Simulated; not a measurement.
# InH4− (singlet): correlated methods under varied settings

What do other methods and options give for InH4− (singlet) at this geometry, and how long do they take?

Computed with an electronic-structure code, Gaussian basis. Level: the settings change from run to run.

23 further runs of the same task are left out: 2 for a known fault of the program, 1 that didn't finish, 20 set aside as unsound or not needed. Runs told in other sessions of the task aren't counted.

**1. What is computed**

The geometry is a PBE0/def2-TZVPD stationary point (not a proven minimum) of the parent state, kept for this charge and spin. No spin-orbit coupling is included. Elements past krypton take def2 core potentials.

5 atoms, charge -1, spin multiplicity 1.

Atoms are counted from 1 here; the program's logs count them from 0.

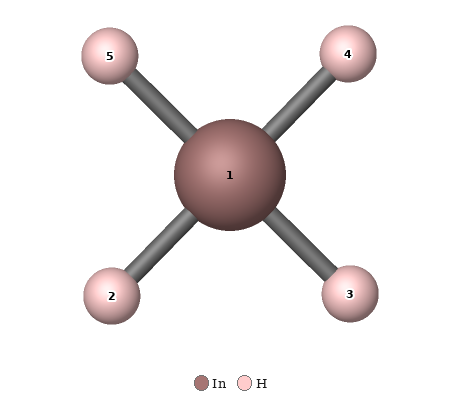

The structure; indium brown, hydrogen pink; atoms are numbered from 1 in the order of the file.

**2. BCCD(T)/def2-SVP**

Contents of in.yaml:

```yaml
crystal:
  periodic: [false, false, false]
  atoms:
    - {symbol: In, position_ang: [0.000000, 0.000000, 0.000000]}
    - {symbol: H, position_ang: [1.263100, 0.000000, 1.263100]}
    - {symbol: H, position_ang: [-1.263100, 0.000000, 1.263100]}
    - {symbol: H, position_ang: [-1.263100, 0.000000, -1.263100]}
    - {symbol: H, position_ang: [1.263100, 0.000000, -1.263100]}
basis:
  gaussian: {orbitals: def2-SVP}
total_charge: -1
magnetization: {spin_polarized: false}
hamiltonian: {xc: {name: r2SCAN}}
correlation: {method: bccd_t, electrons: all, diis_vectors: 1}
scf: {lower_state_search: off}
```

Started as:

```bash
$ dft run in.yaml --threads 1 --pin off --events-out ev --progress --plain --max-ram 2393MiB
```

The log of the run:

```text
Functional definition: r2SCAN
  name "r2SCAN"
  cite "Furness, Kaplan, Ning, Perdew & Sun, J. Phys. Chem. Lett. 11, 8208 (2020) doi:10.1021/acs.jpclett.0c02405"
  cite "Furness, Kaplan, Ning, Perdew & Sun, J. Phys. Chem. Lett. 11, 9248 (2020) doi:10.1021/acs.jpclett.0c03077"
  parent r2scan
  parameter k0 = 0.174
  parameter k1 = 0.065
  parameter a1 = 4.9479
  exchange = r2scan_x(k0 = k0, k1 = k1, a1 = a1)
  correlation = r2scan_c
these checks for a lower state are left out or cut short: stability, starts, cluster_reference, orbital_swaps, neighbouring_geometries, increment
543 factors; integrals over basis functions are off by at most 4.0e-4 eV
mean field evaluation 1: about -5236.4585 eV, gradient 2.1e1 eV
mean field evaluation 2: about -5236.4606 eV, gradient 2.1e1 eV
mean field evaluation 4: about -5237.6808 eV, gradient 1.3e0 eV
mean field evaluation 8: about -5237.6874 eV, gradient 7.1e-4 eV
mean field -5237.68737589 eV, -192.4814608318 hartree, gradient 3.5e-7 eV, S^2 0.000000; 0 other end points of the search recorded, 0 dependent functions left out
reference -5207.61733434 eV, -191.3764071871 hartree; 13, 13 occupied and 33, 33 virtual orbitals, 543 factors
second order -4.20629325 eV of doubles, -0.35902506 eV of singles
cycle   1  -4.93332109 eV  change   -3.7e-1 eV  update   6.2e-2
cycle   2  -5.13011426 eV  change   -2.0e-1 eV  update   2.0e-2
cycle   3  -5.14873882 eV  change   -1.9e-2 eV  update   7.4e-3
cycle   4  -5.16351149 eV  change   -1.5e-2 eV  update   3.2e-3
cycle   5  -5.16386063 eV  change   -3.5e-4 eV  update   1.6e-3
cycle   6  -5.16622847 eV  change   -2.4e-3 eV  update   7.7e-4
cycle   7  -5.16585595 eV  change    3.7e-4 eV  update   3.3e-4
cycle   8  -5.16622210 eV  change   -3.7e-4 eV  update   1.5e-4
cycle   9  -5.16613393 eV  change    8.8e-5 eV  update   7.0e-5
cycle  10  -5.16621364 eV  change   -8.0e-5 eV  update   3.5e-5
cycle  11  -5.16619500 eV  change    1.9e-5 eV  update   1.6e-5
perturbative correction -0.11784640 eV, -0.0043307755 hartree
Total energy: -5212.90137574 eV, -191.5705921270 hartree
Checks for a lower state left out: stability, starts, cluster_reference, orbital_swaps, neighbouring_geometries, increment
```

Run time: 1.9 s. Hardware: 1 thread of Arm Neoverse V2, shared host.

From the report: correlation -5.2840 eV; largest double amplitude 0.06.

**3. CCSD(T) on RHF/def2-SVPD**

Edit in.yaml of step 2 so:

```diff
@@ -9,7 +9,7 @@
 basis:
-  gaussian: {orbitals: def2-SVP}
+  gaussian: {orbitals: def2-SVPD}
 total_charge: -1
 magnetization: {spin_polarized: false}
-hamiltonian: {xc: {name: r2SCAN}}
-correlation: {method: bccd_t, electrons: all, diis_vectors: 1}
+correlation: {method: ccsd_t, electrons: outside_noble_gas}
 scf: {lower_state_search: off}
+output: {forces: true}
```

The command is unchanged.

The log of the run:

```text
Functional definition: HF
  name "HF"
  cite "Fock, Z. Phys. 61, 126 (1930) doi:10.1007/BF01340294"
  parent pbe
  exchange = exact_x
  correlation = 0
these checks for a lower state are left out or cut short: starts, cluster_reference, orbital_swaps, neighbouring_geometries, increment
742 factors; integrals over basis functions are off by at most 2.5e-4 eV
mean field evaluation 1: about -5207.7759 eV, gradient 1.3e1 eV
mean field evaluation 2: about -5207.7812 eV, gradient 1.3e1 eV
mean field evaluation 4: about -5208.3648 eV, gradient 9.0e-1 eV
mean field evaluation 8: about -5208.3694 eV, gradient 1.8e-4 eV
mean field -5208.36942151 eV, -191.4040458809 hartree, gradient 7.8e-7 eV, S^2 0.000000; 0 other end points of the search recorded, 0 dependent functions left out
9 core orbitals not correlated: weight in the atoms' cores, before any rotation towards them, 0.994 or more for the frozen orbitals, at most 0.005 for the correlated occupied ones
reference -5208.36942151 eV, -191.4040458809 hartree; 4, 4 occupied and 51, 51 virtual orbitals, 742 factors
second order -2.89809365 eV of doubles, -0.00000000 eV of singles
cycle   1  -3.51367274 eV  change   -6.2e-1 eV  update   6.3e-2
cycle   2  -3.75359390 eV  change   -2.4e-1 eV  update   2.3e-2
cycle   3  -3.75829511 eV  change   -4.7e-3 eV  update   5.7e-3
cycle   4  -3.75790146 eV  change    3.9e-4 eV  update   2.0e-3
cycle   5  -3.75781204 eV  change    8.9e-5 eV  update   6.5e-4
cycle   6  -3.75775834 eV  change    5.4e-5 eV  update   2.2e-4
cycle   7  -3.75782195 eV  change   -6.4e-5 eV  update   8.7e-5
cycle   8  -3.75784852 eV  change   -2.7e-5 eV  update   2.4e-5
cycle   9  -3.75783811 eV  change    1.0e-5 eV  update   6.6e-6
cycle  10  -3.75783726 eV  change    8.5e-7 eV  update   2.4e-6
cycle  11  -3.75783727 eV  change   -5.4e-9 eV  update   8.3e-7
perturbative correction -0.06150272 eV, -0.0022601833 hartree
the calculation of the forces begins
Total energy: -5212.18876150 eV, -191.5444040366 hartree
Atom 0 at     0.000000     0.000000     0.000000 Å, force    -0.000000     0.000000    -0.000000 eV/Å
Atom 1 at     1.263100     0.000000     1.263100 Å, force     0.896413    -0.000000     0.896413 eV/Å
Atom 2 at    -1.263100     0.000000     1.263100 Å, force    -0.896413     0.000000     0.896413 eV/Å
Atom 3 at    -1.263100     0.000000    -1.263100 Å, force    -0.896413     0.000000    -0.896413 eV/Å
Atom 4 at     1.263100     0.000000    -1.263100 Å, force     0.896413    -0.000000    -0.896413 eV/Å
Dipole moment:    -0.000000     0.000000     0.000000 e Å
Checks for a lower state left out: starts, cluster_reference, orbital_swaps, neighbouring_geometries, increment
```

It took 2.7 s on 1 thread of Arm Neoverse V2, shared host.

From the report: correlation -3.8193 eV; T1 0.010; largest double amplitude 0.05.

**4. CISD/def2-SVPD**

Edit in.yaml of step 3 so:

```diff
@@ -11,5 +11,3 @@
 total_charge: -1
-magnetization: {spin_polarized: false}
-correlation: {method: ccsd_t, electrons: outside_noble_gas}
-scf: {lower_state_search: off}
-output: {forces: true}
+correlation: {active_space: {ras: {orbitals: [4, 0, 51], electrons: 8, max_holes: 2, max_particles: 2}, fixed_orbitals: true}}
+accuracy: high
```

The command is unchanged.

The log of the run:

```text
Functional definition: HF
  name "HF"
  cite "Fock, Z. Phys. 61, 126 (1930) doi:10.1007/BF01340294"
  parent pbe
  exchange = exact_x
  correlation = 0
1511 factors; integrals over basis functions are off by at most 2.9e-9 eV
mean field evaluation 1: about -5207.7718 eV, gradient 1.3e1 eV
mean field evaluation 2: about -5207.7806 eV, gradient 1.3e1 eV
mean field evaluation 4: about -5208.3649 eV, gradient 9.0e-1 eV
mean field evaluation 8: about -5208.3695 eV, gradient 1.4e-6 eV
mean field -5208.36949616 eV, -191.4040486242 hartree, gradient 7.6e-8 eV, S^2 0.000000; 0 other end points of the search recorded, 0 dependent functions left out
reference -5208.36949616 eV, -191.4040486242 hartree; 13, 13 occupied and 51, 51 virtual orbitals, 1511 factors
state -5211.89871982 eV, -191.5337452016 hartree
Total energy: -5211.89871982 eV, -191.5337452016 hartree
```

It took 3 s on 1 thread of Arm Neoverse V2, shared host.

From the report: 8,621 determinants.

**5. BCCD on RHF/def2-SVPD**

Edit in.yaml of step 4 so:

```diff
@@ -11,3 +11,5 @@
 total_charge: -1
-correlation: {active_space: {ras: {orbitals: [4, 0, 51], electrons: 8, max_holes: 2, max_particles: 2}, fixed_orbitals: true}}
-accuracy: high
+magnetization: {spin_polarized: false}
+correlation: {method: bccd, electrons: valence}
+scf: {lower_state_search: light}
+output: {forces: true}
```

Launched as before.

The log of the run:

```text
Functional definition: HF
  name "HF"
  cite "Fock, Z. Phys. 61, 126 (1930) doi:10.1007/BF01340294"
  parent pbe
  exchange = exact_x
  correlation = 0
742 factors; integrals over basis functions are off by at most 2.5e-4 eV
mean field evaluation 1: about -5207.7759 eV, gradient 1.3e1 eV
mean field evaluation 2: about -5207.7812 eV, gradient 1.3e1 eV
mean field evaluation 4: about -5208.3648 eV, gradient 9.0e-1 eV
mean field evaluation 8: about -5208.3694 eV, gradient 1.8e-4 eV
mean field evaluation 16: about -5208.3694 eV, gradient 7.8e-7 eV
mean field -5208.36942151 eV, -191.4040458809 hartree, gradient 7.8e-7 eV, S^2 0.000000; 0 other end points of the search recorded, 0 dependent functions left out
4 core orbitals not correlated: weight in the atoms' cores, before any rotation towards them, 1.000 or more for the frozen orbitals, at most 0.000 for the correlated occupied ones
reference -5208.36942151 eV, -191.4040458809 hartree; 9, 9 occupied and 51, 51 virtual orbitals, 742 factors
second order -3.87486008 eV of doubles, -0.00000000 eV of singles
cycle   1  -4.49351639 eV  change   -6.2e-1 eV  update   6.9e-2
cycle   2  -4.74018651 eV  change   -2.5e-1 eV  update   2.4e-2
cycle   3  -4.75997180 eV  change   -2.0e-2 eV  update   7.8e-3
cycle   4  -4.75630745 eV  change    3.7e-3 eV  update   2.9e-3
cycle   5  -4.75594568 eV  change    3.6e-4 eV  update   7.2e-4
cycle   6  -4.75586486 eV  change    8.1e-5 eV  update   2.6e-4
cycle   7  -4.75591860 eV  change   -5.4e-5 eV  update   9.7e-5
cycle   8  -4.75596559 eV  change   -4.7e-5 eV  update   2.9e-5
cycle   9  -4.75596671 eV  change   -1.1e-6 eV  update   9.7e-6
cycle  10  -4.75596261 eV  change    4.1e-6 eV  update   2.7e-6
cycle  11  -4.75596257 eV  change    3.3e-8 eV  update   1.0e-6
the calculation of the forces begins
Total energy: -5213.12538408 eV, -191.5788242817 hartree
Atom 0 at     0.000000     0.000000     0.000000 Å, force    -0.000000    -0.000000    -0.000000 eV/Å
Atom 1 at     1.263100     0.000000     1.263100 Å, force     0.753783    -0.000000     0.753783 eV/Å
Atom 2 at    -1.263100     0.000000     1.263100 Å, force    -0.753783    -0.000000     0.753783 eV/Å
Atom 3 at    -1.263100     0.000000    -1.263100 Å, force    -0.753783     0.000000    -0.753783 eV/Å
Atom 4 at     1.263100     0.000000    -1.263100 Å, force     0.753783    -0.000000    -0.753783 eV/Å
Dipole moment:    -0.000000     0.000000    -0.000000 e Å
```

It took 6 s on 1 thread of Arm Neoverse V2, shared host; peak memory 0.26 GiB.

From the report: correlation -4.7560 eV; largest double amplitude 0.05.

**6. BCCD(T) on RHF/def2-TZVP**

Edit in.yaml of step 5 so:

```diff
@@ -9,7 +9,6 @@
 basis:
-  gaussian: {orbitals: def2-SVPD}
+  gaussian: {orbitals: def2-TZVP}
 total_charge: -1
 magnetization: {spin_polarized: false}
-correlation: {method: bccd, electrons: valence}
-scf: {lower_state_search: light}
-output: {forces: true}
+correlation: {method: bccd_t, electrons: outside_noble_gas}
+accuracy: high
```

The command is unchanged.

The log of the run:

```text
Functional definition: HF
  name "HF"
  cite "Fock, Z. Phys. 61, 126 (1930) doi:10.1007/BF01340294"
  parent pbe
  exchange = exact_x
  correlation = 0
1529 factors; integrals over basis functions are off by at most 3.4e-9 eV
mean field evaluation 1: about -5207.9022 eV, gradient 1.4e1 eV
mean field evaluation 2: about -5207.9042 eV, gradient 1.4e1 eV
mean field evaluation 4: about -5208.5179 eV, gradient 1.2e0 eV
mean field evaluation 8: about -5208.5252 eV, gradient 1.9e-4 eV
mean field evaluation 16: about -5208.5252 eV, gradient 9.8e-8 eV
mean field -5208.52515307 eV, -191.4097689103 hartree, gradient 9.8e-8 eV, S^2 0.000000; 0 other end points of the search recorded, 0 dependent functions left out
9 core orbitals not correlated: weight in the atoms' cores, before any rotation towards them, 0.994 or more for the frozen orbitals, at most 0.005 for the correlated occupied ones
reference -5208.52515307 eV, -191.4097689103 hartree; 4, 4 occupied and 61, 61 virtual orbitals, 1529 factors
second order -2.94831215 eV of doubles, -0.00000000 eV of singles
cycle   1  -3.52277589 eV  change   -5.7e-1 eV  update   6.1e-2
cycle   2  -3.74991131 eV  change   -2.3e-1 eV  update   2.3e-2
cycle   3  -3.75455295 eV  change   -4.6e-3 eV  update   6.2e-3
cycle   4  -3.75325916 eV  change    1.3e-3 eV  update   2.1e-3
cycle   5  -3.75291857 eV  change    3.4e-4 eV  update   6.5e-4
cycle   6  -3.75296315 eV  change   -4.5e-5 eV  update   1.9e-4
cycle   7  -3.75304128 eV  change   -7.8e-5 eV  update   7.2e-5
cycle   8  -3.75305221 eV  change   -1.1e-5 eV  update   2.1e-5
cycle   9  -3.75304465 eV  change    7.6e-6 eV  update   5.6e-6
cycle  10  -3.75304379 eV  change    8.6e-7 eV  update   1.9e-6
cycle  11  -3.75304379 eV  change   -7.1e-9 eV  update   5.7e-7
cycle  12  -3.75304391 eV  change   -1.1e-7 eV  update   1.4e-7
cycle  13  -3.75304385 eV  change    5.5e-8 eV  update   5.0e-8
cycle  14  -3.75304380 eV  change    5.8e-8 eV  update   2.8e-8
cycle  15  -3.75304380 eV  change   -3.7e-9 eV  update   1.8e-8
cycle  16  -3.75304380 eV  change   6.7e-11 eV  update   6.7e-8
cycle  17  -3.75304379 eV  change    9.5e-9 eV  update   2.1e-8
cycle  18  -3.75304379 eV  change    1.1e-9 eV  update   5.6e-9
cycle  19  -3.75304379 eV  change   -1.1e-9 eV  update   1.9e-9
cycle  20  -3.75304379 eV  change   -1.0e-9 eV  update  6.5e-10
cycle  21  -3.75304379 eV  change  -2.1e-10 eV  update  2.3e-10
perturbative correction -0.06601475 eV, -0.0024259974 hartree
Total energy: -5212.34421162 eV, -191.5501167231 hartree
```

It took 4.2 s on 1 thread of Arm Neoverse V2, shared host; peak memory 0.34 GiB.

From the report: correlation -3.8191 eV; largest double amplitude 0.06.

**7. CISD/def2-SVP**

Edit in.yaml of step 6 so:

```diff
@@ -9,6 +9,4 @@
 basis:
-  gaussian: {orbitals: def2-TZVP}
+  gaussian: {orbitals: def2-SVP}
 total_charge: -1
-magnetization: {spin_polarized: false}
-correlation: {method: bccd_t, electrons: outside_noble_gas}
-accuracy: high
+correlation: {active_space: {ras: {orbitals: [4, 0, 33], electrons: 8, max_holes: 2, max_particles: 2}, fixed_orbitals: true}}
```

Launched as before.

The log of the run:

```text
Functional definition: HF
  name "HF"
  cite "Fock, Z. Phys. 61, 126 (1930) doi:10.1007/BF01340294"
  parent pbe
  exchange = exact_x
  correlation = 0
543 factors; integrals over basis functions are off by at most 4.0e-4 eV
mean field evaluation 1: about -5207.5544 eV, gradient 1.2e1 eV
mean field evaluation 2: about -5207.5658 eV, gradient 1.2e1 eV
mean field evaluation 4: about -5208.0972 eV, gradient 8.2e-1 eV
mean field evaluation 8: about -5208.1011 eV, gradient 2.2e-4 eV
mean field -5208.10114976 eV, -191.3941870758 hartree, gradient 1.4e-6 eV, S^2 0.000000; 0 other end points of the search recorded, 0 dependent functions left out
reference -5208.10114976 eV, -191.3941870758 hartree; 13, 13 occupied and 33, 33 virtual orbitals, 543 factors
state -5211.33150563 eV, -191.5129004647 hartree
Total energy: -5211.33150563 eV, -191.5129004647 hartree
```

Run time: 1.3 s. Hardware: 1 thread of Arm Neoverse V2, shared host.

From the report: 3,763 determinants.

**8. All runs side by side**

Where basis and cores are those of an earlier RCCSDT(Q)/def2-SVPD run (-5212.2090 eV), and the records show the same count of frozen orbitals and kind of state, the miss against it is given; a blank cell means that this couldn't be shown.

| level | correlated | functions | energy (eV) | from RCCSDT(Q) (meV) | time |
| --- | --- | --- | --- | --- | --- |
| BCCD(T)/def2-SVP (on r2SCAN orbitals) | all | 46 | -5212.9014 |  | 1.9 s |
| CCSD(T) on RHF/def2-SVPD | outside noble gas | 64 | -5212.1888 | 20.3 | 2.7 s |
| CISD/def2-SVPD | outside noble gas | 64 | -5211.8987 | 310.3 | 3 s |
| BCCD on RHF/def2-SVPD | valence | 64 | -5213.1254 |  | 6 s |
| BCCD(T) on RHF/def2-TZVP | outside noble gas | 74 | -5212.3442 |  | 4.2 s |
| CISD/def2-SVP | outside noble gas | 46 | -5211.3315 |  | 1.3 s |

**9. Results**

| quantity | value |
| --- | --- |
| runs | 6 |
| quickest | CISD/def2-SVP, 1.3 s |
| slowest | BCCD on RHF/def2-SVPD, 6 s |

**Reading.** Total energies in different bases, with other cores or another treatment of relativity can't be set against each other. BCCD on RHF/def2-SVPD took 5 times as long as CISD/def2-SVP; the jobs differ in more than the method. Among the correlated runs with a miss given, it spans +20 to +310 meV.
